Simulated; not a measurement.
# NaBi: electrical resistivity against temperature

NaBi in the tetragonal space group P4/mmm; a = 3.381 Å and c = 4.841 Å. Computed with PBEsol: phonons by linear response on 3 × 3 × 2 wavevectors and couplings interpolated to a 12 × 12 × 8 mesh, at the computed lattice constants.

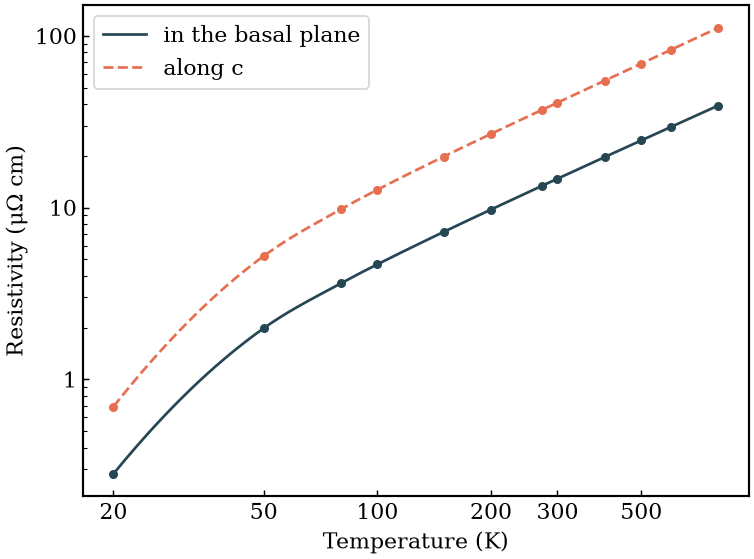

At 300 K scattering by phonons gives 14.7 μΩ cm in the basal plane and 40.8 μΩ cm along c. Above room temperature the resistivity in the basal plane rises as T to the power 1.00, in proportion to T, as the number of phonons does. Between the two finest meshes of electron states the mean over directions at 300 K still changes by 9 %. Impurities, defects and surfaces, which add to the resistivity of a real sample, are left out.

Spin–orbit coupling is left out; with Bi in the crystal it can change these values noticeably.

Cost of the run (DFPT phonons and electron-phonon coupling, PBEsol, NaBi, 2 atoms, k-mesh 9×9×6, cutoff 420 eV, q-mesh 3×3×2, dense mesh 12×12×8): 3.2 min of wall time on 4 threads of Arm Neoverse V2, shared host.
